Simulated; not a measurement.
# Quasi-harmonic thermodynamics of CaS (Oldhamite, Fm-3m), part 4 of 4

How much does CaS (Oldhamite) expand with temperature?

Experimental results on record:
- heat capacity C_P per formula unit 47.4 J/mol/K near room temperature (given in “High-Throughput Prediction of Finite-Temperature Properties using the Quasi-Harmonic Approximation”, 2016, arXiv:1603.06924)

DFT LDA, scalar-relativistic, plane waves, PAW.

So far, isothermal bulk modulus at 298 K (GPa): step 5 (the quasi-harmonic study, cutoff 487.2 eV, k-mesh 8×8×8) 63.6; step 6 (phonons on strained cells, k-mesh 4×4×4, q-mesh 4×4×4) 63.7; step 8 (the quasi-harmonic study, cutoff 320 eV, q-mesh 4×4×4) 63.3. The relaxed cell has a = 5.565 Å (conventional setting).

The database entry behind the starting cell differs from later determinations by our own check (0.1 to 0.3 % short, probably kX units), so it need not match the best structure at ambient conditions.

## (9) The quasi-harmonic study, cutoff 487.2 eV, k-mesh 8×8×8 (run 2)

The study relaxes the crystal at several strains, solves the phonons on some of them and minimises the free energy at each temperature (static energy, vibrations, the electrons in a metal, and PV under a set pressure); the q-mesh sets how far the force constants reach.

input.yaml

```yaml
crystal:
  lattice:
    - [0.0, 2.7818840128, 2.7818840128]
    - [2.7818840128, 0.0, 2.7818840128]
    - [2.7818840128, 2.7818840128, 0.0]
  atoms:
    - { symbol: Ca, position: [0.0, 0.0, 0.0] }
    - { symbol: S, position: [0.5, 0.5, 0.5] }
kpoints:
  mp_grid: { grid: [8, 8, 8] }
hamiltonian:
  xc: lda
scf:
  occupations: { method: fixed }
output:
  eigenvalues: true
phonons:
  method: fd
  qmesh: [4, 4, 4]
  temperatures: { t_max: 800.0, t_step: 50 }
  thermal_expansion: {}
```

The run is started by

```
$ dft run input.yaml --threads 4 --pin off --max-ram 16384MiB --backend cpu --events-out ev --progress --plain --runs-dir out
```

Numbers of over 12 decimals in the logs are rounded to 6 here.

The log of the run:

```text
[...]
Crystal: 2 atoms, lattice volume = 43.057 Å³
Basis set: ecut = 487.2 eV, 1067 PW (Γ)
Bands: 12, of which v1, the nominal top of the filled ones, is band 8 counted from 1 (7 counted from 0)
Symmetry: 48 space group operations
[...]
k-points: 29 of 512
[...]
800.00    3.98239    3.98239    3.98239    44.6598 |   16.46   16.46   16.46   49.37 |   45.63 |    52.288    49.329 |    56.42    59.80
[...]
vibrations' free energy: its fit passes through its cells
  the electrons' free energy at temperature is not in it: every band gap is over 0.83 eV
  free energies summed between the sampled wave vectors
[...]
band gaps on the cells' k-points are 1.887 to 2.157 eV
[key lines of the parts left out:]
SCF converged after 8 iterations
Free energy (F): -2646.700706 eV
Fermi energy:    6.494350 eV
P = ⅓ Tr σ = 0.0087 GPa (0.087 kbar)
```

Run time: 11 min. Hardware: 4 threads of Arm Neoverse V1, shared host; peak memory 0.92 GiB; 41 min of CPU time.

Changing the cutoff (320 → 487.2 eV) and the phonon method (dfpt → fd) takes the volume expansion at 298 K from 40.1 to 39.8 × 10⁻⁶/K and B_T from 63.3 to 63.6 GPa.

## (10) The series together

Times are for 4 threads of Arm Neoverse V1, shared host. The series side by side:

```csv
no.,functional,cutoff (eV),k-mesh,q-mesh,method,pressure (GPa),volume expansion coefficient at 298 K (1e-6/K),C_P at 298 K (J/mol-atom/K),isothermal bulk modulus at 298 K (GPa),time,memory (GiB)
1,lda,487.2,8×8×8,2×2×2,dfpt,0,39.94,23.32,63.62,71 s,0.60
2,lda,487.2,4×4×4,4×4×4,dfpt,0,39.7,23.34,63.65,76 s,0.51
3,lda,320,8×8×8,4×4×4,dfpt,0,40.09,23.32,63.26,3.2 min,0.79
4,lda,487.2,8×8×8,4×4×4,fd,0,39.83,23.31,63.58,11 min,0.92
```

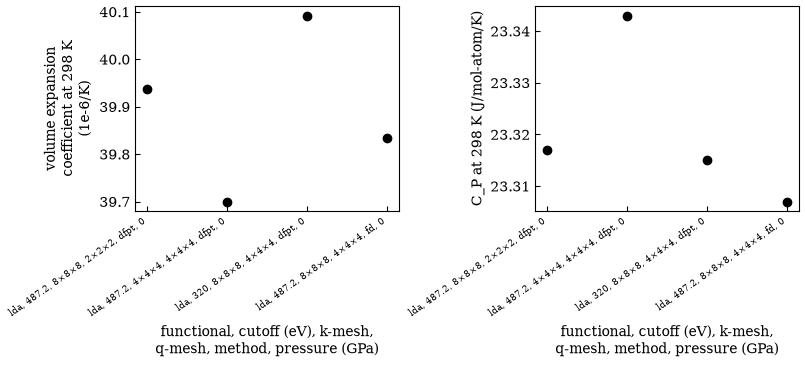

The series as plots.

The runs together, line volume. The expansion coefficient, volume by temperature; values in 1e-6/K:

```csv
temperature (K),"lda, 487.2, 8×8×8, 2×2×2, dfpt, 0","lda, 487.2, 4×4×4, 4×4×4, dfpt, 0","lda, 320, 8×8×8, 4×4×4, dfpt, 0","lda, 487.2, 8×8×8, 4×4×4, fd, 0"
0,0,0,0,0
50,4.72,4.75,4.68,4.65
100,20.1,20.1,20.1,20.0
150,29.8,29.7,29.9,29.7
200,35.0,34.8,35.1,34.9
250,38.0,37.8,38.1,37.9
298,39.9,39.7,40.1,39.8
300,40,39.8,40.1,39.9
350,41.5,41.2,41.6,41.4
400,42.6,42.4,42.8,42.5
450,43.6,43.4,43.8,43.6
500,44.5,44.3,44.8,44.5
550,45.4,45.2,45.6,45.3
600,46.2,46.0,46.4,46.1
650,47.0,46.9,47.2,47.0
700,47.7,47.7,48.0,47.8
750,48.5,48.5,48.8,48.5
800,49.3,49.4,49.6,49.4
```

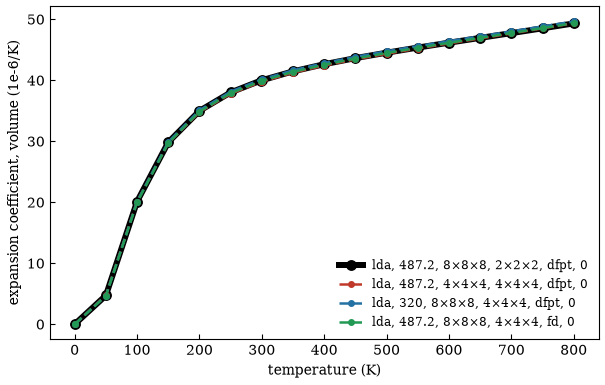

Expansion coefficient, volume, plotted against temperature.

The runs together, line C_P. The heat capacity, C_P by temperature; values in J/mol-atom/K:

```csv
temperature (K),"lda, 487.2, 8×8×8, 2×2×2, dfpt, 0","lda, 487.2, 4×4×4, 4×4×4, dfpt, 0","lda, 320, 8×8×8, 4×4×4, dfpt, 0","lda, 487.2, 8×8×8, 4×4×4, fd, 0"
0,0,0,0,0
50,3.64,3.77,3.69,3.69
100,12.9,13.0,12.9,12.9
150,18.2,18.3,18.2,18.2
200,20.9,21.0,20.9,20.9
250,22.4,22.5,22.4,22.4
298,23.3,23.3,23.3,23.3
300,23.3,23.4,23.3,23.3
350,24.0,24.0,24.0,23.9
400,24.4,24.4,24.4,24.4
450,24.7,24.7,24.7,24.7
500,25.0,25.0,25.0,25.0
550,25.2,25.2,25.2,25.2
600,25.5,25.5,25.5,25.4
650,25.6,25.6,25.6,25.6
700,25.8,25.8,25.8,25.8
750,26.0,26.0,26.0,26.0
800,26.1,26.1,26.2,26.1
```

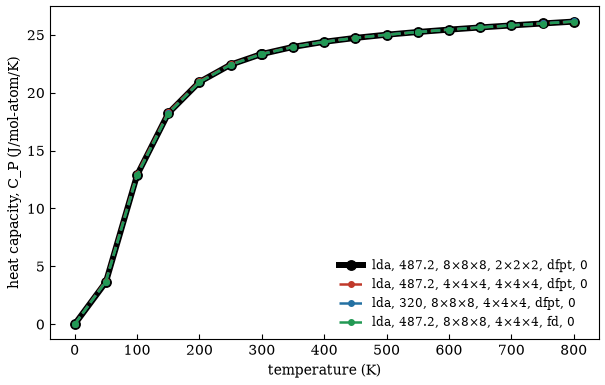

Heat capacity, C_P, plotted against temperature.

## (11) Results

| Property | Result |
| --- | --- |
| settings of these figures | LDA, 487.2 eV, k 8×8×8, q 4×4×4 |
| volume expansion coefficient at 298 K | 39.83 1e-6/K |
| C_P at 298 K | 23.31 J/mol-atom/K |
| entropy at 298 K | 27.60 J/mol-atom/K |
| isothermal bulk modulus at 298 K | 63.58 GPa |
| Grüneisen parameter at 298 K | 1.453 |
| volume at 298 K | 21.83 Å³/atom |
| principal linear expansion coefficients at 298 K | 13.28, 13.28, 13.28 1e-6/K |

Near room temperature CaS (Oldhamite) expands by 39.8 × 10⁻⁶/K in volume by LDA, with C_P = 23.3 J/(mol K) per mole of atoms and B_T = 63.6 GPa. C_P at room temperature is 93 % of the classical 3R an atom. A measured heat capacity per formula unit near room temperature is 47.4 J/mol/K (arXiv:1603.06924); the calculated 46.6 J/mol/K differs by -2 %. Changing the q-mesh, k-mesh, cutoff and phonon method moves the volume expansion at 298 K between 39.7 and 40.1 × 10⁻⁶/K, while the CPU time spans a factor of 9.8. The PAW files were made for PBE and are used here under another functional, for which the program regenerates the frozen cores. The cell of these runs is 6 % smaller in volume than the database cell; frequencies and all that rests on them shift with it.

[Logs are printed without paths, hosts, clocks, repeated set-up lines and the standing remarks that a program may print on its own settings, such as how far it seeks lower states.]

[Hosts, paths, dates, database ids (printed as entryN), source tags and the programs' standing remarks are cut or masked in the printed files.]

[A step with changed settings may run another functional than the one named; its input shows which.]
